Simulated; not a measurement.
## Run report: ZrGe₅₃, geometry relaxation (part 1 of 4)

System: ZrGe₅₃ (defect cell, 54 atoms in the cell).
Method: DFT PBE, scalar-relativistic, plane waves, PAW, spin-polarised.

The structure derives from an entry of the Crystallography Open Database.

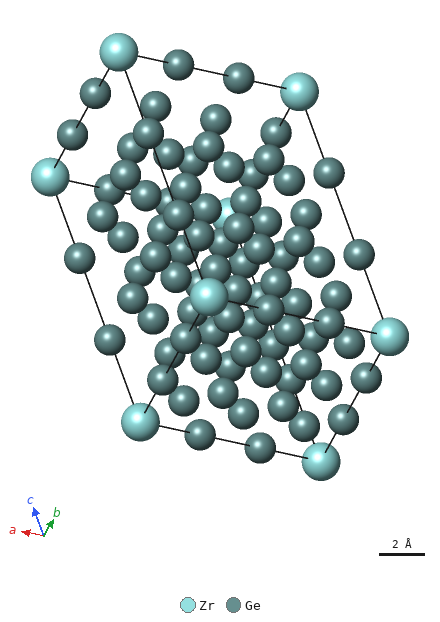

**Figure 1.** The structure as given in the input (spheres-only view of the cell of the calculation, seen at an oblique angle). An atom can appear more than once, as a periodic image.

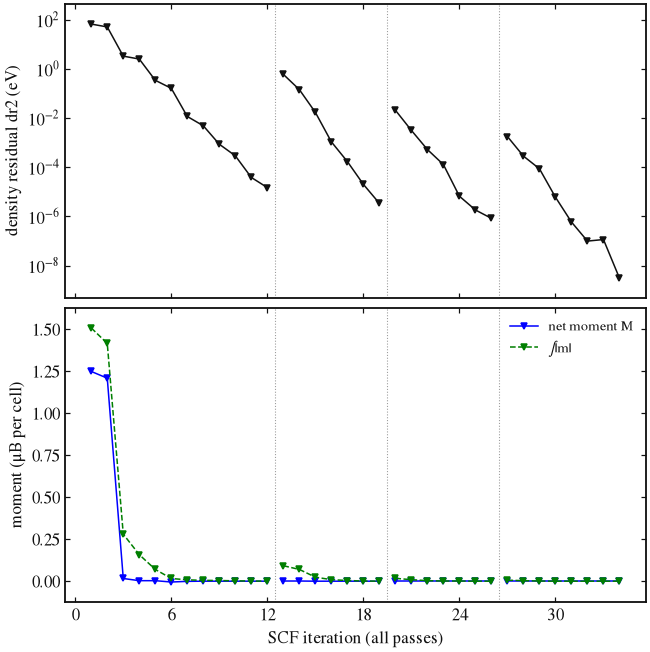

**Figure 2.** Convergence of the self-consistent field: density residual dr2 and magnetic moment against the SCF iteration. The dotted lines part the SCF passes of the relaxation: geometry steps, rejected trials and re-solves on a re-selected basis. The passes take 12, 7, 7 and 8 iterations. The net moment goes from 1.2 to 0.0 μB per cell, and ∫|m| falls to zero.

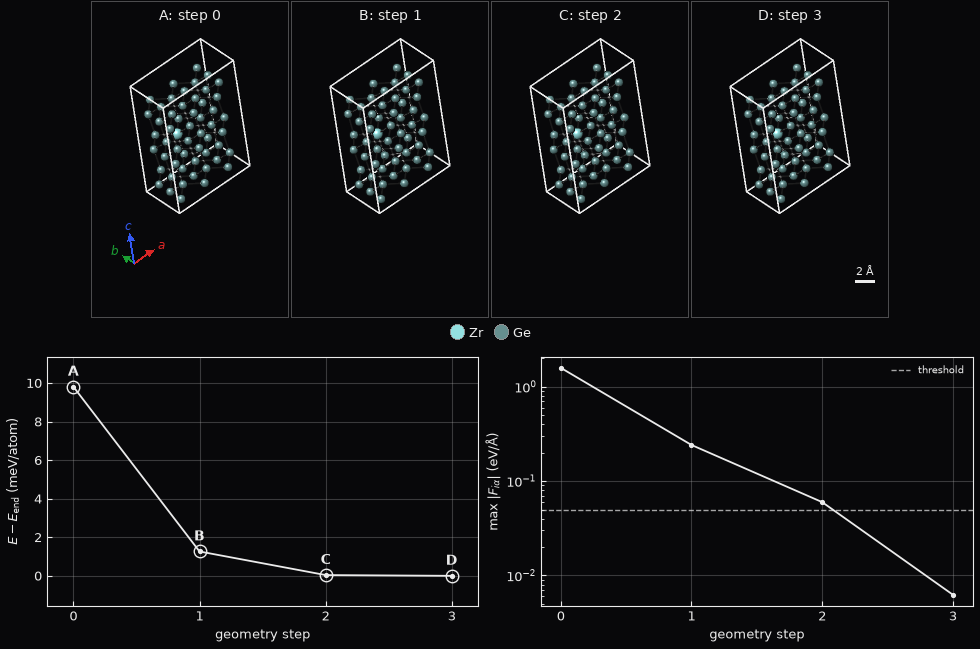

**Figure 3.** Frames of the relaxation (ball-and-stick view of the cell of the calculation (origin shifted), seen slightly off an axis) above the curves, on which the letters mark them (the first geometry is step 0 here and step 1 in the log).

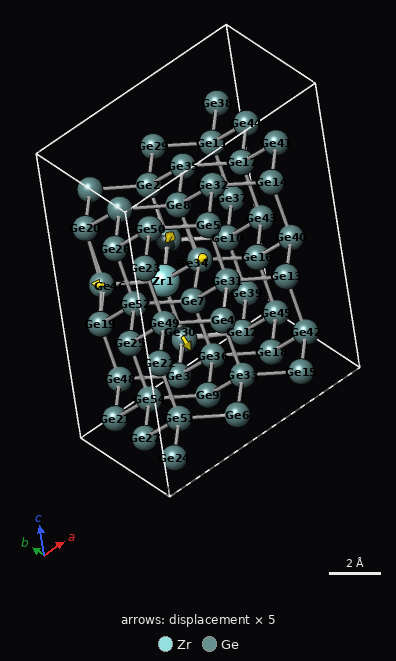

**Figure 4.** Start (faint) and end (solid) with the displacements as yellow arrows, magnified 5 times (ball-and-stick view of the cell of the calculation (origin shifted), seen slightly off an axis). The largest move is that of Ge34, 0.17 Å. Largest moves by element: Ge 0.17 Å, Zr 0.03 Å. The cell stays as it was. Distances before and after: Zr1–Ge30 2.429 → 2.586 Å, Zr1–Ge46 2.463 → 2.586 Å, Zr1–Ge28 2.470 → 2.586 Å, Ge10–Ge28 2.495 → 2.431 Å. Among the angles that change: Zr1–Ge28–Ge2 110.9° → 106.4°, Ge4–Ge28–Ge10 108.4° → 112.4°, Ge31–Ge7–Ge34 109.9° → 106.0°. After 3 geometry steps the energy has fallen by 9.8 meV per atom. The largest force component goes from 1.6 to 0.0063 eV/Å. (Atoms are counted from 1 in the order of the input.)

These pictures come from the run below.

### Input file
```yaml
crystal:
  lattice:
    - [0.0, 8.48673, 8.48673]
    - [8.48673, 0.0, 8.48673]
    - [8.48673, 8.48673, 0.0]
  atoms:
    - { symbol: Zr, position: [-0.0013350774, 0.0014976026, -0.0024862207], spin: 0.5 }
    - { symbol: Ge, position: [0.0, 0.0, 0.333333] }
    - { symbol: Ge, position: [0.0, 0.0, 0.666667] }
    - { symbol: Ge, position: [0.0, 0.333333, 0.0] }
    - { symbol: Ge, position: [0.0, 0.333333, 0.333333] }
    - { symbol: Ge, position: [0.0, 0.333333, 0.666667] }
    - { symbol: Ge, position: [0.0, 0.666667, 0.0] }
    - { symbol: Ge, position: [0.0, 0.666667, 0.333333] }
    - { symbol: Ge, position: [0.0, 0.666667, 0.666667] }
    - { symbol: Ge, position: [0.333333, 0.0, 0.0] }
    - { symbol: Ge, position: [0.333333, 0.0, 0.333333] }
    - { symbol: Ge, position: [0.333333, 0.0, 0.666667] }
    - { symbol: Ge, position: [0.333333, 0.333333, 0.0] }
    - { symbol: Ge, position: [0.333333, 0.333333, 0.333333] }
    - { symbol: Ge, position: [0.333333, 0.333333, 0.666667] }
    - { symbol: Ge, position: [0.333333, 0.666667, 0.0] }
    - { symbol: Ge, position: [0.333333, 0.666667, 0.333333] }
    - { symbol: Ge, position: [0.333333, 0.666667, 0.666667] }
    - { symbol: Ge, position: [0.666667, 0.0, 0.0] }
    - { symbol: Ge, position: [0.666667, 0.0, 0.333333] }
    - { symbol: Ge, position: [0.666667, 0.0, 0.666667] }
    - { symbol: Ge, position: [0.666667, 0.333333, 0.0] }
    - { symbol: Ge, position: [0.666667, 0.333333, 0.333333] }
    - { symbol: Ge, position: [0.666667, 0.333333, 0.666667] }
    - { symbol: Ge, position: [0.666667, 0.666667, 0.0] }
    - { symbol: Ge, position: [0.666667, 0.666667, 0.333333] }
    - { symbol: Ge, position: [0.666667, 0.666667, 0.666667] }
    - { symbol: Ge, position: [0.0787036308, 0.0848376388, 0.0861127824], spin: 0.5 }
    - { symbol: Ge, position: [0.083333, 0.083333, 0.416667] }
    - { symbol: Ge, position: [0.0816294951, 0.0886064132, 0.7496890975], spin: 0.5 }
    - { symbol: Ge, position: [0.083333, 0.416667, 0.083333] }
    - { symbol: Ge, position: [0.083333, 0.416667, 0.416667] }
    - { symbol: Ge, position: [0.083333, 0.416667, 0.75] }
    - { symbol: Ge, position: [0.0850285197, 0.7531539808, 0.0830561449], spin: 0.5 }
    - { symbol: Ge, position: [0.083333, 0.75, 0.416667] }
    - { symbol: Ge, position: [0.083333, 0.75, 0.75] }
    - { symbol: Ge, position: [0.416667, 0.083333, 0.083333] }
    - { symbol: Ge, position: [0.416667, 0.083333, 0.416667] }
    - { symbol: Ge, position: [0.416667, 0.083333, 0.75] }
    - { symbol: Ge, position: [0.416667, 0.416667, 0.083333] }
    - { symbol: Ge, position: [0.416667, 0.416667, 0.416667] }
    - { symbol: Ge, position: [0.416667, 0.416667, 0.75] }
    - { symbol: Ge, position: [0.416667, 0.75, 0.083333] }
    - { symbol: Ge, position: [0.416667, 0.75, 0.416667] }
    - { symbol: Ge, position: [0.416667, 0.75, 0.75] }
    - { symbol: Ge, position: [0.7473749121, 0.0841914658, 0.0823150449], spin: 0.5 }
    - { symbol: Ge, position: [0.75, 0.083333, 0.416667] }
    - { symbol: Ge, position: [0.75, 0.083333, 0.75] }
    - { symbol: Ge, position: [0.75, 0.416667, 0.083333] }
    - { symbol: Ge, position: [0.75, 0.416667, 0.416667] }
    - { symbol: Ge, position: [0.75, 0.416667, 0.75] }
    - { symbol: Ge, position: [0.75, 0.75, 0.083333] }
    - { symbol: Ge, position: [0.75, 0.75, 0.416667] }
    - { symbol: Ge, position: [0.75, 0.75, 0.75] }
magnetization:
  spin_polarized: true
basis:
  ecutwfc: 420
  fft_grid_basis: typed
kpoints:
  mp_grid: { grid: [1, 1, 1] }
hamiltonian:
  xc: pbe
  pseudopotentials: { kind: paw }
scf:
  occupations: { method: gaussian, width: 0.05 }
output:
  forces: true
  stress: false
  eigenvalues: false
  bader: false
  write_density: false
  volumetric_format: npy
  populations: true
relax:
  adjacent_minimum: "off"
  max_steps: 30
  f_tol: 0.05
```

Command:
```bash
dft run input.yaml --threads 8 --pin off --max-ram 16384MiB --backend cpu --events-out ev --progress --plain --runs-dir out
```

### The program's output
```
settings of this run that can trade accuracy for cost: output.eigenvalues: false. Do not mix this run's numbers with those of runs without the same settings; the input reference describes each key
Engine: dft, x86_64-unknown-linux-gnu
Pseudopotentials: kind: paw
Pseudopotential: Zr, paw, valence charge 12, recommended cutoff 420 eV (normal), Zr.paw
Pseudopotential: Ge, paw, valence charge 14, recommended cutoff 420 eV (normal), Ge.paw
Functional definition: PBE
  parameter kappa = 0.804
  parameter beta = 0.06672455060314922
  exchange = pbe_x(kappa = kappa, mu = beta*pi^2/3)
  correlation = pbe_c(beta = beta)
Crystal: 54 atoms, lattice volume = 1222.506 Å³
Basis set: ecut = 420 eV, 23973 PW (Γ), exchange–correlation on 162×162×162 points (8 copies of the dense FFT grid, shifted against one another)
Bands: 454, of which v1, the nominal top of the filled ones, is band 377 counted from 1 (376 counted from 0)
Symmetry: 1 space group operations
Space group: P1 (ITA 1), of the structure as read, at distance tolerance 1.1e-4 Å
Magnetic group: BNS 1.1 (UNI 1), of the structure as read, at distance tolerance 1.1e-4 Å
k-points: 1
Non-local potential: Zr, projectors of the file, l = 0: 3, l = 1: 2, l = 2: 2, l = 3: 2
Non-local potential: Ge, projectors of the file, l = 0: 2, l = 1: 2, l = 2: 3, l = 3: 1
PAW form: soft (Blöchl's): semilocal exchange-correlation on the pseudo side does not see the compensation charge
PAW one-centre angular grid: Zr, 590 points (default); XC on 64 Gauss nodes
PAW one-centre angular grid: Ge, 590 points (default); XC on 64 Gauss nodes
Initial density: superposition of atomic densities (chi_scale 0.1, normalization cell, long waves kept (reshape's long-wave potential 0.17 eV rms))
Starting moments: Σ|m| = 2.5 μB on 5 of 54 sites
Initial wavefunctions: pseudopotential atomic-orbital guess
Functional: x = pbe(κ = 0.804, μ = 0.2195149727645171), c = pbe(β = 0.06672455060314922)
SCF iter   1: F=—  HF=-231792.266215 eV  |F-HF|=—  |Δ(HF+E_count)|=         —  Δρ=2.25e-2 (↑2.13e-2 ↓2.25e-2)  dr2=6.67e1  dr2_m=6.63e-2  M=1.249 μB ∫|m|=1.508 μB  β_m=0.30  ethr=3.10e-3  ⟨swp⟩=5.0  Hψ=3580  notcnv=0  defer=52
Mixer restart at iter 1: flushing history
preconditioner: auto → Kerker (q_TF=auto, 2.517 Å⁻¹)  [metal: Δε(μ)=0.008 eV  Ē_g=22.158 eV  σ=0.050 eV  W_gap=0.09  n_scr=330 (ndim 8)  ℏωp=29.0 eV  f_vac=0.000  D(μ)=50.79/eV (n_scr^D=410)]
spin=Collinear: Kerker preconditioning applied to the charge; magnetization (m = ρ↑ − ρ↓) channel mixes plain (no charge-response kernel on spin).
SCF iter   2: F=—  HF=-231796.360731 eV  |F-HF|=—  |Δ(HF+E_count)|=    4.09e0  Δρ=1.81e-2 (↑1.70e-2 ↓1.81e-2)  dr2=5.11e1  dr2_m=3.81e-2  M=1.209 μB ∫|m|=1.416 μB  β_m=0.59  ethr=3.10e-3  ⟨swp⟩=1.5  Hψ=1048  notcnv=0  defer=103
SCF iter   3: F=—  HF=-231794.222448 eV  |F-HF|=—  |Δ(HF+E_count)|=    2.14e0  Δρ=6.73e-3 (↑6.47e-3 ↓6.73e-3)  dr2=3.31e0  dr2_m=6.06e-3  M=0.016 μB ∫|m|=0.280 μB  β_m=0.64  ethr=3.10e-3  ⟨swp⟩=2.0  Hψ=1682  notcnv=0  defer=134
SCF iter   4: F=—  HF=-231796.411953 eV  |F-HF|=—  |Δ(HF+E_count)|=    2.19e0  Δρ=4.59e-3 (↑4.59e-3 ↓4.55e-3)  dr2=2.52e0  dr2_m=1.47e-3  M=0.003 μB ∫|m|=0.158 μB  β_m=0.82  ethr=4.39e-4  ⟨swp⟩=3.0  Hψ=1824  notcnv=0  defer=132
SCF iter   5: F=—  HF=-231796.745521 eV  |F-HF|=—  |Δ(HF+E_count)|=   3.34e-1  Δρ=2.15e-3 (↑2.10e-3 ↓2.15e-3)  dr2=3.44e-1  dr2_m=2.07e-4  M=0.003 μB ∫|m|=0.070 μB  β_m=0.81  ethr=3.34e-4  ⟨swp⟩=3.0  Hψ=1686  notcnv=0  defer=132
SCF iter   6: F=—  HF=-231796.871427 eV  |F-HF|=—  |Δ(HF+E_count)|=   1.26e-1  Δρ=1.13e-3 (↑1.13e-3 ↓1.10e-3)  dr2=1.62e-1  dr2_m=3.16e-5  M=-0.005 μB ∫|m|=0.016 μB  β_m=0.90  ethr=4.56e-5  ⟨swp⟩=3.0  Hψ=1834  notcnv=0  defer=122
preconditioner: auto → Resta (q_TF=auto, 2.517 Å⁻¹)  ε∞=2.7  [insulator: Δε(μ)=0.179 eV  Ē_g=22.357 eV  σ=0.050 eV  W_gap=0.99  n_scr=330 (ndim 8)  ℏωp=29.1 eV  f_vac=0.080  D(μ)=2.64/eV (n_scr^D=0)  ε∞_Penn≈2.7]
spin=Collinear: Resta preconditioning applied to the charge; magnetization (m = ρ↑ − ρ↓) channel mixes plain (no charge-response kernel on spin).
SCF iter   7: F=—  HF=-231796.949973 eV  |F-HF|=—  |Δ(HF+E_count)|=         —  Δρ=4.48e-4 (↑4.43e-4 ↓4.48e-4)  dr2=1.16e-2  dr2_m=1.75e-5  M=-0.001 μB ∫|m|=0.008 μB  β_m=0.90  ethr=2.15e-5  ⟨swp⟩=2.0  Hψ=1694  notcnv=0  defer=122
SCF iter   8: F=—  HF=-231796.954360 eV  |F-HF|=—  |Δ(HF+E_count)|=   4.39e-3  Δρ=2.11e-4 (↑2.10e-4 ↓2.11e-4)  dr2=4.85e-3  dr2_m=2.16e-6  M=-0.000 μB ∫|m|=0.005 μB  β_m=0.85  ethr=1.53e-6  ⟨swp⟩=2.0  Hψ=1658  notcnv=0  defer=122
SCF iter   9: F=—  HF=-231796.954714 eV  |F-HF|=—  |Δ(HF+E_count)|=   3.53e-4  Δρ=8.20e-5 (↑8.20e-5 ↓8.04e-5)  dr2=8.61e-4  dr2_m=9.62e-7  M=-0.000 μB ∫|m|=0.004 μB  β_m=0.82  ethr=6.43e-7  ⟨swp⟩=2.0  Hψ=1666  notcnv=0  defer=122
SCF iter  10: F=—  HF=-231796.954739 eV  |F-HF|=—  |Δ(HF+E_count)|=   2.51e-5  Δρ=3.68e-5 (↑3.65e-5 ↓3.68e-5)  dr2=2.91e-4  dr2_m=2.52e-7  M=-0.000 μB ∫|m|=0.002 μB  β_m=0.86  ethr=1.14e-7  ⟨swp⟩=2.0  Hψ=1646  notcnv=0  defer=122
SCF iter  11: F=—  HF=-231796.954728 eV  |F-HF|=—  |Δ(HF+E_count)|=   1.08e-5  Δρ=1.74e-5 (↑1.74e-5 ↓1.74e-5)  dr2=3.83e-5  dr2_m=3.73e-8  M=-0.000 μB ∫|m|=0.001 μB  β_m=0.82  ethr=3.86e-8  ⟨swp⟩=3.0  Hψ=1786  notcnv=0  defer=122
SCF iter  12: F=-231796.954719 eV  HF=-231796.954733 eV  |F-HF|=1.39e-5  |Δ(HF+E_count)|=   5.27e-6  Δρ=7.57e-6 (↑7.44e-6 ↓7.57e-6)  dr2=1.48e-5  dr2_m=9.28e-10  M=0.000 μB ∫|m|=0.000 μB  ethr=5.08e-9  ⟨swp⟩=1.0  Hψ=2581  notcnv=0
WARN: the starting moments were not kept: the SCF closed with an absolute magnetisation of 1.3e-4 μB, where they sum to 2.5 μB in size (5 sites). That is at most 0.1 of that sum. Measured as dr2_m measures the in/out step, that magnetisation stands 1.4e-10 eV from none, at or under the dr2_threshold of 6.3e-5 eV: it is no larger than a step whose dr2_m would equal this threshold. The system may hold no moment; this SCF shows only that its start led to no more than that. To try another start: raise the starting moments (crystal.atoms[].spin, magnetization.per_species, magnetization.initial_magnetization, or on a non-collinear deck that types none of these the spinor_matrix: blocks that start its atoms; where the total moment is fixed, keep their sum and leave initial_magnetization as it is; typed ones take the place of any that the run laid by itself, positive ones on a crystal's lanthanoids without a Hubbard term where scf.initial_density.shell_occupations: [] is typed) or, if the notice of its spin-set hold's release reads "site moments contracting" or "site moments show no strong build", lengthen the hold (scf.mixing.spin_hold: { on: { confirm: 4 } }). Each may lead to a state that holds a moment. A second SCF, from the converged charge density, with the starting moments and any scf.initial_density.shell_occupations laid on it anew, would have followed, and was not run: the deck does not ask for one (magnetization.retry_lost_moments is false, the default). To let it run, set magnetization.retry_lost_moments: true and run the deck again, where that key's refused combinations let it; where memory then withholds it, that run's warning says so.
SCF 1 converged in 12 iterations: F = -231796.954719 eV  dr2 = 1.48e-5
  greatest PAW one-centre occupation: 0.998 electrons in one spin orbital (limit 2), on the Ge atom at site 29 (counted from 0), in its partial waves of l = 2
relax step   1: F+E_penalty+E_count = -231796.95471950 eV  Δ(F+E_penalty+E_count) = +0.000e0 eV  max|allowed force component| = 1.586e0 eV/Å  Δτ_max = 0.0000 Å  (12 SCF iters, dr2 threshold 6.25e-5 eV, accepted)
Initial density: handed on by an earlier stage of this run
Starting moments: Σ|m| = 2.5 μB on 5 of 54 sites; this step starts from the density that it was given
Initial wavefunctions: those handed on with the density
iter 1 solved again at ethr=7.88e-5 eV; its pass at ethr=3.10e-3 eV (dr2=5.94e-1 eV) is discarded
```

Run time: the run behind this (54 atoms in its input) took 31 s of wall time on 8 threads of Intel Xeon 6975P-C (Granite Rapids), with a peak memory of 3.2 GiB. The host was shared, and the program was a development build.
